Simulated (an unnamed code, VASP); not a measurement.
# CeB2Rh3: VASP beside the unnamed code

Aim: how closely do two programs agree when they are given the same cell, functional and k mesh?

Program: the unnamed code. Level of theory: plane waves, with VASP 6.6.1 beside it; single point at r2SCAN, single point at PBEsol, DFT+U and single point at PBEsol. Results are calculated unless marked as measured.

The database entry behind the starting cell differs from later determinations by our own check (a about 0.4 % long), so it need not match the best structure at ambient conditions.

In doubt: a part-filled 4f shell, where there is one, can sit in one of many states, so energies may not be the lowest and differences between runs may mislead; derivatives with an open 4f shell can jump between states, which bears on forces and vibrations.

## Step 1: Set-up

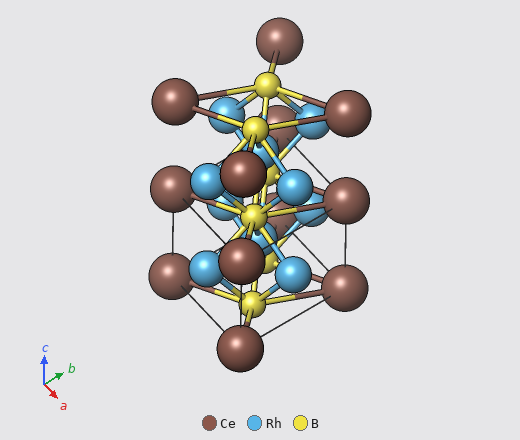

Start, viewed from a free direction; cerium brown, rhodium blue, boron yellow. 1×1×2 cells are drawn. Some periodic images of atoms are drawn too.

As a file:

```xyz
6
Lattice="5.4990 0.0000 0.0000 -2.7495 4.7623 0.0000 0.0000 0.0000 3.0850" Properties=species:S:1:pos:R:3 pbc="T T T"
Ce    0.0000    0.0000    0.0000
Rh   -1.3747    2.3811    1.5425
Rh    1.3747    2.3811    1.5425
Rh    2.7495    0.0000    1.5425
B     2.7495    1.5874    0.0000
B     0.0000    3.1748    0.0000
```

## Step 2: VASP: single point, r2SCAN

With cell and atoms fixed, the geometry can't cause a difference; cores, projectors, grids and the points listed under the comparison can.

Lines of VASP's logs that name or quote its potential files are left out.

File INCAR:

```
SYSTEM = CeB2Rh3
PREC = Accurate
ENCUT = 400
EDIFF = 1E-06
NELM = 150
ISMEAR = 1
SIGMA = 0.15
LREAL = .FALSE.
ALGO = Normal
METAGGA = R2SCAN
LASPH = .TRUE.
NBANDS = 42
ISPIN = 2
MAGMOM = 1 0.6 0.6 0.6 0 0
LMAXMIX = 6
AMIX = 0.2
BMIX = 1E-04
AMIX_MAG = 0.8
BMIX_MAG = 1E-04
LORBIT = 11
LWAVE = .FALSE.
LCHARG = .FALSE.
KPAR = 4
```

File POSCAR:

```
CeB2Rh3
1.0
    5.4990000000      0.0000000000      0.0000000000
   -2.7495000000      4.7622736954      0.0000000000
    0.0000000000      0.0000000000      3.0850000000
Ce Rh B
1 3 2
Direct
    0.0000000000      0.0000000000      0.0000000000
    0.0000000000      0.5000000000      0.5000000000
    0.5000000000      0.5000000000      0.5000000000
    0.5000000000      0.0000000000      0.5000000000
    0.6666666667      0.3333333333      0.0000000000
    0.3333333333      0.6666666667      0.0000000000
```

File KPOINTS:

```
Automatic mesh
0
Gamma
6 6 10
0 0 0
```

Potentials, in the order of the species: Ce, Rh_pv and B (PBE family, release 64).

The run is started by

```console
$ mpirun -np 4 vasp_std
```

Numbers of over 12 decimals in the logs are rounded to 6 here.

The program printed:

```text
[banner, memory and clock lines left out]
running    4 mpi-ranks, on    1 nodes
 distrk:  each k-point on    1 cores,    4 groups
 distr:  one band on    1 cores,    1 groups

 POSCAR found type information on POSCAR CeRhB
 POSCAR found :  3 types and       6 ions
|                                                                             |
|               ----> ADVICE to this user running VASP <----                  |
|                                                                             |
|     You enforced a specific xc type in the INCAR file but a different       |
|     [... a line on the potential file left out ...]
|     I HOPE YOU KNOW WHAT YOU ARE DOING!                                     |
|                                                                             |

 LDA part: xc-table for (None), standard interpolation
 POSCAR, INCAR and KPOINTS ok, starting setup
 FFT: planning ... GRIDC
 FFT: planning ... GRID_SOFT
 FFT: planning ... GRID
 WAVECAR not read
 entering main loop
       N       E                     dE             d eps       ncg     rms          rms(c)
DAV:   1     0.565418009446E+03    0.56542E+03   -0.29595E+04  8080   0.161E+03
DAV:   2    -0.741690354048E+02   -0.63959E+03   -0.59672E+03  7338   0.454E+02
DAV:   3    -0.140214352445E+03   -0.66045E+02   -0.59178E+02  8192   0.134E+02
DAV:   4    -0.143999508191E+03   -0.37852E+01   -0.35483E+01 11160   0.288E+01
DAV:   5    -0.144201335690E+03   -0.20183E+00   -0.19980E+00 11142   0.555E+00    0.340E+01
DAV:   6    -0.123316309491E+03    0.20885E+02   -0.30961E+01  8184   0.342E+01    0.157E+01
DAV:   7    -0.124090894842E+03   -0.77459E+00   -0.99881E+00  9776   0.180E+01    0.199E+01
DAV:   8    -0.122821522378E+03    0.12694E+01   -0.59862E+00  9628   0.245E+01    0.102E+01
DAV:   9    -0.122390523865E+03    0.43100E+00   -0.50484E-01 10926   0.436E+00    0.574E+00
DAV:  10    -0.122309212270E+03    0.81312E-01   -0.14142E-01  9928   0.242E+00    0.271E+00
DAV:  11    -0.122463648627E+03   -0.15444E+00   -0.35754E-01  9290   0.203E+00    0.401E+00
DAV:  12    -0.122393144565E+03    0.70504E-01   -0.80756E-02 10488   0.179E+00    0.433E+00
DAV:  13    -0.122442849419E+03   -0.49705E-01   -0.64231E-01  9832   0.242E+00    0.633E+00
DAV:  14    -0.122287205078E+03    0.15564E+00   -0.28772E-01  9510   0.356E+00    0.199E+00
[...]
DAV:  29    -0.122312724496E+03   -0.18212E-03   -0.95429E-05  8636   0.639E-02    0.997E-02
DAV:  30    -0.122312662193E+03    0.62303E-04   -0.12809E-04  7918   0.413E-02    0.880E-02
DAV:  31    -0.122312651318E+03    0.10875E-04   -0.35929E-05  7640   0.415E-02    0.501E-02
DAV:  32    -0.122312658586E+03   -0.72683E-05   -0.11985E-05  7824   0.164E-02    0.437E-02
DAV:  33    -0.122312660010E+03   -0.14239E-05   -0.92244E-06  7530   0.152E-02    0.339E-02
DAV:  34    -0.122312662550E+03   -0.25400E-05   -0.78415E-06  7538   0.128E-02    0.296E-02
DAV:  35    -0.122312655820E+03    0.67299E-05   -0.10074E-05  7018   0.151E-02    0.124E-02
DAV:  36    -0.122312656318E+03   -0.49778E-06   -0.85821E-06  7408   0.999E-03
   1 F= -.12231266E+03 E0= -.12231535E+03  d E =0.806606E-02  mag=     0.1600
```

OUTCAR, selected parts (step 2):

```text
ion  position               nearest neighbor table
   1  0.000  0.000  0.000-   2 3.15   3 3.15   2 3.15   3 3.15   2 3.15   2 3.15   3 3.15   3 3.15
                             4 3.15   4 3.15   4 3.15   4 3.15
   2  0.000  0.500  0.500-   5 2.21   6 2.21   5 2.21   6 2.21   4 2.75   4 2.75   3 2.75   3 2.75
                             1 3.15   1 3.15   1 3.15   1 3.15
   3  0.500  0.500  0.500-   5 2.21   6 2.21   5 2.21   6 2.21   4 2.75   4 2.75   2 2.75   2 2.75
                             1 3.15   1 3.15   1 3.15   1 3.15
   4  0.500  0.000  0.500-   5 2.21   6 2.21   5 2.21   6 2.21   2 2.75   3 2.75   3 2.75   2 2.75
                             1 3.15   1 3.15   1 3.15   1 3.15
   5  0.667  0.333  0.000-   4 2.21   4 2.21   2 2.21   2 2.21   3 2.21   3 2.21
   6  0.333  0.667  0.000-   4 2.21   4 2.21   2 2.21   2 2.21   3 2.21   3 2.21

  LATTYP: Found a hexagonal cell.
 ALAT       =     5.4990000000
 C/A-ratio  =     0.5610110929

 Subroutine GETGRP returns: Found 24 space group operations
 (whereof 24 operations were pure point group operations)

The static configuration has the point symmetry D_6h.

 Found     42 irreducible k-points:

   k-points           NKPTS =     42   k-points in BZ     NKDIM =     42   number of bands    NBANDS=     42

   dimension x,y,z NGX =    36 NGY =   36 NGZ =   20
   dimension x,y,z NGXF=    72 NGYF=   72 NGZF=   40

   ENCUT  =  400.0 eV  29.40 Ry    5.42 a.u.   8.97  8.97  5.03*2*pi/ulx,y,z

   NELECT =      63.0000    total number of electrons

 k-points in reciprocal lattice and weights: Automatic mesh
   0.00000000  0.00000000  0.00000000       0.003
   0.16666667 -0.00000000  0.00000000       0.017
   0.33333333  0.00000000  0.00000000       0.017
   0.50000000  0.00000000  0.00000000       0.008
   0.16666667  0.16666667  0.00000000       0.017
   0.33333333  0.16666667  0.00000000       0.033
   0.33333333  0.33333333  0.00000000       0.006
   0.00000000  0.00000000  0.10000000       0.006
   0.16666667 -0.00000000  0.10000000       0.033
[...]
0.33333333  0.16666667  0.50000000       0.033
   0.33333333  0.33333333  0.50000000       0.006

 average (electrostatic) potential at core
       1 -79.7268       2 -77.2536       3 -77.2536       4 -77.2536       5 -23.8278
       6 -23.8278

 E-fermi :  10.4901

 spin component 1
 k-point     1 :       0.0000    0.0000    0.0000
  band No.  band energies     occupation
    ...
     27       9.0531      1.00000
     28       9.0531      1.00000
     29       9.2730      1.00000
     30      10.0943      1.00061
     31      10.0943      1.00061
     32      10.5994      0.03059
     33      10.7113     -0.02878
     34      10.7113     -0.02877
     35      10.7536     -0.01617
     36      10.7758     -0.01074
    ...

 k-point     2 :       0.1667   -0.0000    0.0000
  band No.  band energies     occupation
    ...
     28       8.9910      1.00000
     29       9.1907      1.00000
     30       9.2843      1.00000
     31       9.6789      1.00000
     32      10.3896      0.94893
     33      10.7413     -0.01967
     34      10.7759     -0.01073
     35      10.8483     -0.00188
     36      11.0200     -0.00000
     37      11.1106     -0.00000
    ...

 k-point     3 :       0.3333    0.0000    0.0000
  band No.  band energies     occupation
    ...
     28       8.5725      1.00000
     29       8.6928      1.00000
     30       8.7817      1.00000
     31       9.1275      1.00000
     32      10.1705      1.00512
     33      10.7954     -0.00712
     34      10.8579     -0.00143
     35      10.9360     -0.00011
     36      11.0193     -0.00000
     37      11.1298     -0.00000
    ...

 k-point     4 :       0.5000    0.0000    0.0000
  band No.  band energies     occupation
    ...
     28       8.2524      1.00000
     29       8.2808      1.00000
     30       8.6611      1.00000
     31       9.1158      1.00000
     32      10.0969      1.00066
     33      10.8240     -0.00360
     34      10.9172     -0.00021
     35      10.9509     -0.00006
     36      11.0202     -0.00000
     37      11.1384     -0.00000
    ...

 k-point     5 :       0.1667    0.1667    0.0000
  band No.  band energies     occupation
    ...
     28       8.4985      1.00000
     29       8.9251      1.00000
     30       9.0078      1.00000
     31       9.0919      1.00000
     32      10.2197      1.01432
     33      10.8021     -0.00612
     34      10.8108     -0.00500
     35      10.9266     -0.00015
     36      11.0159     -0.00000
     37      11.1335     -0.00000
    ...

 k-point     6 :       0.3333    0.1667    0.0000
  band No.  band energies     occupation
    ...
     28       8.1490      1.00000
     29       8.5745      1.00000
     30       8.8553      1.00000
     31       8.9453      1.00000
     32      10.1229      1.00145
     33      10.8426     -0.00220
     34      10.8894     -0.00054
     35      10.9529     -0.00006
     36      11.0059     -0.00001
     37      11.1592     -0.00000
    ...

  Total       -2.2853619     -2.2853619     -1.4945369      0.0000000      0.0000000     -0.0000000
  in kB      -45.3223396    -45.3223396    -29.6390308      0.0000000      0.0000000     -0.0000000
  external PRESSURE =     -40.0945700 kB  Pullay stress =       0.0000000 kB

  energy-cutoff  :      400.00
  volume of cell :       80.79
      direct lattice vectors                 reciprocal lattice vectors
     5.499000000  0.000000000  0.000000000     0.181851246  0.104991866  0.000000000
    -2.749500000  4.762273695  0.000000000     0.000000000  0.209983731  0.000000000
     0.000000000  0.000000000  3.085000000     0.000000000  0.000000000  0.324149109

 POSITION                                       TOTAL-FORCE (eV/Angst)
 -----------------------------------------------------------------------------------
      0.00000      0.00000      0.00000         0.000000      0.000000      0.000000
     -1.37475      2.38114      1.54250         0.000000      0.000000      0.000000
      1.37475      2.38114      1.54250         0.000000      0.000000      0.000000
      2.74950      0.00000      1.54250         0.000000      0.000000      0.000000
      2.74950      1.58742      0.00000        -0.000000      0.000000      0.000000
     -0.00000      3.17485      0.00000         0.000000     -0.000000     -0.000000
 -----------------------------------------------------------------------------------
    total drift:                                0.000000      0.000000      0.000000

  FREE ENERGIE OF THE ION-ELECTRON SYSTEM (eV)
  ---------------------------------------------------
  free  energy   TOTEN  =      -122.3126563178 eV

  energy  without entropy=     -122.3207223815  energy(sigma->0) =     -122.31534501

 total charge
# of ion       s       p       d       f       tot
--------------------------------------------------
    1        2.079   5.729   0.963   0.976   9.746
    2        0.424   6.352   7.216   0.000  13.992
    3        0.424   6.352   7.216   0.000  13.992
    4        0.424   6.352   7.216   0.000  13.992
    5        0.716   1.014   0.000   0.000   1.730
    6        0.716   1.014   0.000   0.000   1.730
--------------------------------------------------
tot          4.783  26.811  22.610   0.976  55.181

 magnetization (x)
# of ion       s       p       d       f       tot
--------------------------------------------------
    1        0.008  -0.002   0.135  -0.062   0.078
    2       -0.000  -0.000   0.008   0.000   0.007
    3       -0.000  -0.000   0.008   0.000   0.007
    4       -0.000  -0.000   0.008   0.000   0.007
    5       -0.000   0.000   0.000   0.000   0.000
    6       -0.000   0.000   0.000   0.000   0.000
--------------------------------------------------
tot          0.007  -0.003   0.159  -0.062   0.101

[... 6 further parts left out ...]
```

The run ends at a pressure of -4.01 GPa.

[end of part 1 of 3]

[Lines on the potential files, build, host, timing and source positions are cut from VASP's logs without a mark.]

[Logs are printed without paths, hosts, clocks, repeated set-up lines and the standing remarks that a program may print on its own settings, such as how far it seeks lower states.]

[Hosts, paths, dates, database ids (printed as entryN), source tags and the programs' standing remarks are cut or masked in the printed files.]
